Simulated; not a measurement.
**CrN: 5 runs along one coordinate**

System: CrN (2 atoms in the cell).
Method: Kohn-Sham DFT of a periodic cell, LDA, built-in PAW, spin-polarised.

The 5 runs differ only in the geometry, by an even scaling of the cell at fixed fractional positions. The structure derives from a Materials Project entry.

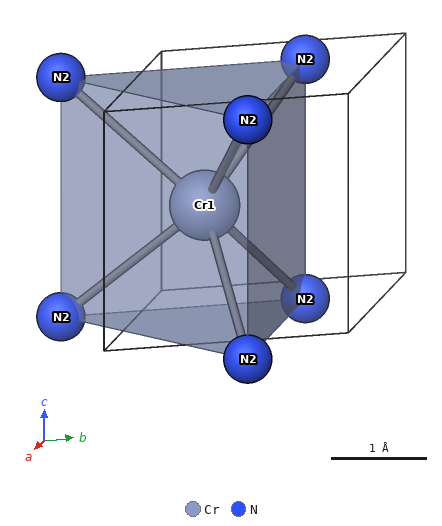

Figure 1. The structure of run 3 (polyhedral view of the cell of the calculation, seen slightly off an axis; polyhedra are completed across the faces of the cell; atoms are numbered from 1 in the order of the input).

**Input of run 3**
```yaml
crystal:
  lattice:
    - [2.6894801278, 0.0, 0.0]
    - [-1.3447400639, 2.3291581137, 0.0]
    - [0.0, 0.0, 2.596022671]
  atoms:
    - { symbol: Cr, position: [0.6666666667, 0.3333333333, 0.5], spin: 3.0 }
    - { symbol: "N", position: [0.3333333333, 0.6666666667, 0.0] }
hamiltonian:
  xc: lda
  pseudopotentials: { kind: paw }
magnetization:
  spin_polarized: true
kpoints:
  mp_grid: { grid: [11, 11, 10] }
scf:
  occupations: { method: fermi_dirac, width: 0.05 }
output:
  forces: true
  stress: true
  eigenvalues: true
  write_density: true
  write_potential: true
  elf: true
  volumetric_format: npy
```

Command:
```bash
dft run input.yaml --threads 2 --pin off --max-ram 5632MiB --backend cpu --events-out ev --progress --plain --runs-dir out
```

Run 2 differs from it as follows:
```diff
-    - [2.6894801278, 0.0, 0.0]
-    - [-1.3447400639, 2.3291581137, 0.0]
-    - [0.0, 0.0, 2.596022671]
+    - [2.6717856673, 0.0, 0.0]
+    - [-1.3358928337, 2.3138342614, 0.0]
+    - [0.0, 0.0, 2.57894308]
```

**Results, with one run withheld**

| run | volume per atom (Å³) | free energy per atom, from the lowest run given (meV) | pressure (GPa) |
| --- | --- | --- | --- |
| 1 | 7.653 | 0.00 | −1.26 |
| 2 | 7.972 | ? | ? |
| 3 | 8.131 | 38.19 | −23.12 |
| 4 | 8.290 | 64.13 | −28.92 |
| 5 | 8.450 | 95.55 | −34.09 |

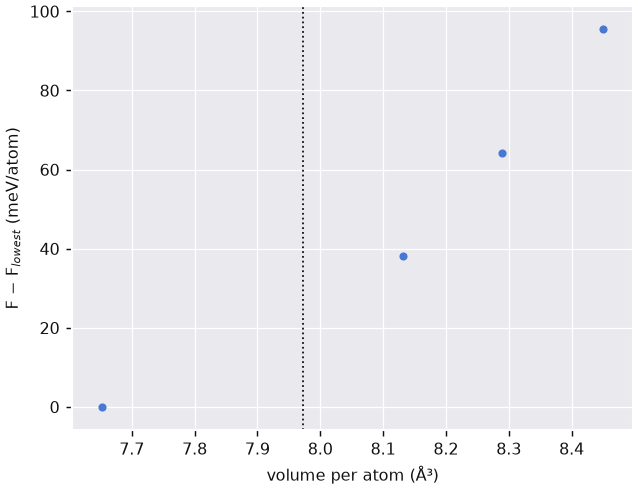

Figure 2. Free energy per atom of the runs given; the dotted line marks run 2.

Estimate the energy of run 2 from the others.

A quadratic polynomial in V^(−2/3) (the Birch–Murnaghan form), fitted to the 4 runs given, misses them by at most 0.07 meV per atom. With x = V^(−2/3) − 0.24750 Å⁻², it reads F = 36.883 − 6971.6 x + 3.283e+05 x² (meV per atom). At run 2 it gives 18.50 meV per atom, and the run itself gives 18.38. The slope of the fit gives a pressure −dF/dV of −16.61 GPa there, and the run prints −16.63 GPa. The fit has no minimum inside this range.

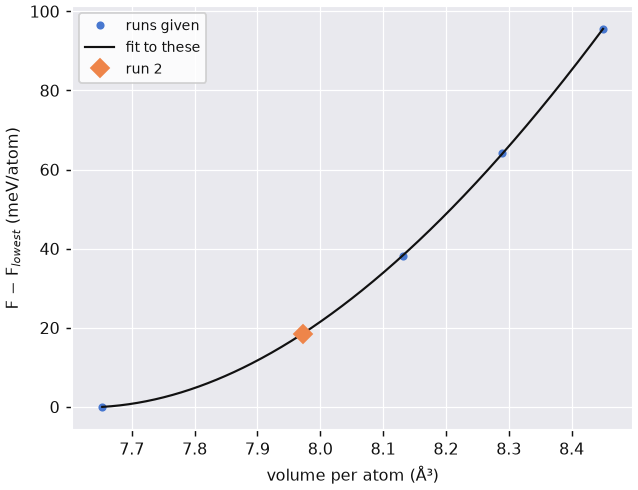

Figure 3. The fit and the withheld run.

**Output, shortened to warnings, some set-up lines, iterations and results (run 2)**
```
WARN: the starting moments were not kept: the SCF closed with an absolute magnetisation of 6.5e-7 μB, where they sum to 3 μB in size (1 site). That is at most 0.1 of that sum. Measured as dr2_m measures the in/out step, that magnetisation stands 1.8e-13 eV from none, at or under the dr2_threshold of 1.0e-7 eV: it is no larger than a step whose dr2_m would equal this threshold. The system may hold …
Basis set: ecut = 420 eV, 315 PW (Γ)
Symmetry: 12 space group operations
k-points: 96 of 1210 (time reversal used)
Initial density: superposition of atomic densities (chi_scale 0.1, normalization cell, long waves kept (reshape's long-wave potential 0.00 eV rms))
[...]
SCF iter   1: F=—  HF=-3701.542636 eV  |F-HF|=—  |Δ(HF+E_count)|=         —  Δρ=2.64e-1 (↑2.64e-1 ↓1.22e-1)  dr2=5.38e0  dr2_m=4.94e0  M=0.279 μB ∫|m|=0.318 μB  β_m=0.30  …
SCF iter   2: F=—  HF=-3699.367110 eV  |F-HF|=—  |Δ(HF+E_count)|=    2.18e0  Δρ=1.64e-1 (↑1.64e-1 ↓1.00e-1)  dr2=1.15e0  dr2_m=2.42e0  M=0.264 μB ∫|m|=0.312 μB  β_m=0.54  …
SCF iter   3: F=—  HF=-3698.611928 eV  |F-HF|=—  |Δ(HF+E_count)|=   7.55e-1  Δρ=5.99e-2 (↑5.99e-2 ↓2.29e-2)  dr2=5.15e-1  dr2_m=1.91e-1  M=0.126 μB ∫|m|=0.161 μB  β_m=0.52  …
SCF iter   4: F=—  HF=-3698.463355 eV  |F-HF|=—  |Δ(HF+E_count)|=   1.49e-1  Δρ=1.67e-2 (↑5.59e-3 ↓1.67e-2)  dr2=6.11e-2  dr2_m=6.41e-3  M=0.044 μB ∫|m|=0.067 μB  β_m=0.55  …
SCF iter   5: F=—  HF=-3698.492679 eV  |F-HF|=—  |Δ(HF+E_count)|=   2.93e-2  Δρ=5.29e-3 (↑1.50e-3 ↓5.29e-3)  dr2=6.37e-3  dr2_m=6.66e-4  M=0.021 μB ∫|m|=0.035 μB  β_m=0.78  …
SCF iter   6: F=—  HF=-3698.498271 eV  |F-HF|=—  |Δ(HF+E_count)|=   5.59e-3  Δρ=1.35e-3 (↑1.14e-3 ↓1.35e-3)  dr2=1.57e-4  dr2_m=1.92e-4  M=0.005 μB ∫|m|=0.009 μB  β_m=0.74  …
SCF iter   7: F=—  HF=-3698.498218 eV  |F-HF|=—  |Δ(HF+E_count)|=   5.37e-5  Δρ=6.32e-4 (↑4.34e-4 ↓6.32e-4)  dr2=7.57e-6  dr2_m=4.09e-5  M=0.002 μB ∫|m|=0.004 μB  β_m=0.87  …
SCF iter   8: F=—  HF=-3698.498216 eV  |F-HF|=—  |Δ(HF+E_count)|=   1.56e-6  Δρ=3.37e-4 (↑3.37e-4 ↓1.72e-4)  dr2=3.51e-5  dr2_m=1.22e-6  M=0.001 μB ∫|m|=0.001 μB  β_m=0.85  …
SCF iter   9: F=—  HF=-3698.498213 eV  |F-HF|=—  |Δ(HF+E_count)|=   3.32e-6  Δρ=4.19e-5 (↑4.19e-5 ↓1.22e-5)  dr2=3.90e-7  dr2_m=5.26e-8  M=0.000 μB ∫|m|=0.000 μB  β_m=0.86  …
SCF iter  10: F=—  HF=-3698.498213 eV  |F-HF|=—  |Δ(HF+E_count)|=   5.36e-8  Δρ=7.39e-6 (↑7.39e-6 ↓4.11e-6)  dr2=1.67e-8  dr2_m=1.47e-9  M=0.000 μB ∫|m|=0.000 μB  β_m=0.90  …
SCF iter  11: F=—  HF=-3698.498213 eV  |F-HF|=—  |Δ(HF+E_count)|=   2.15e-9  Δρ=8.94e-7 (↑8.94e-7 ↓7.09e-7)  dr2=1.46e-10  dr2_m=6.64e-11  M=0.000 μB ∫|m|=0.000 μB  β_m=0.95  …
SCF iter  12: F=-3698.498213 eV  HF=-3698.498213 eV  |F-HF|=1.96e-11  |Δ(HF+E_count)|=  3.55e-11  Δρ=1.98e-7 (↑1.74e-7 ↓1.98e-7)  dr2=2.07e-11  dr2_m=5.29e-13  M=0.000 μB …
SCF 1 converged in 12 iterations: F = -3698.498213 eV  dr2 = 2.07e-11
WARN: the starting moments were not kept: the SCF closed with an absolute magnetisation of 6.5e-7 μB, where they sum to 3 μB in size (1 site). That is at most 0.1 of that sum. Measured as dr2_m measures the in/out step, that magnetisation stands 1.8e-13 eV from none, at or under the dr2_threshold …
SCF converged after 12 iterations
Magnetization: 0.0000 μB (9.5000 up, 9.5000 down)
Absolute magnetization: 0.0000 μB (∫|ρ↑−ρ↓|, with the PAW one-centre terms)
Spin contamination: 0.0000 ħ² per cell (⟨S²⟩ above its minimum at these occupations)
Per-site moments (μB) at R_I (Å): [(2.581381147952552e-7, 0.8293421398039329), (-2.4120577964895044e-7, 0.8293421398039329)]
Free energy (F): -3698.498213 eV
Harris-Foulkes:  -3698.498213 eV  (|F-HF|=1.96e-11)
Internal energy: -3698.486492 eV  (E = F + TS)
E sigma→0 (E₀):  -3698.492352 eV
Entropy (-TS):   -0.011721 eV (-5.860 meV/atom)
Fermi energy:    19.323647 eV
--- Per-component energies (eV) ---
  E_band       = -112.283888
  E_kinetic    = 475.871222
  E_local      = -1307.650762  (includes V_loc(G=0)·N_el)
  E_nonlocal   = 129.518993
  E_hartree    = 552.240600
  E_xc         = -199.471519
  E_vxc        = -255.629275  (∫ρ·V_xc dr)
  E_paw        = -1258.247555  (= ΣΔE_a)
  E_vpaw       = -258.875579  (= ΣTr[D̂ρ^β])
[...]
```

The program warns: some starting moments were not kept.

Timing: 5 timed runs behind this (LDA single point; inputs of 2 atoms) took 3.9 to 5.2 s of wall time each (median 4.8 s), on 2 threads of AMD EPYC 7R13 (Zen 3). The hosts were shared, and the program was a development build.
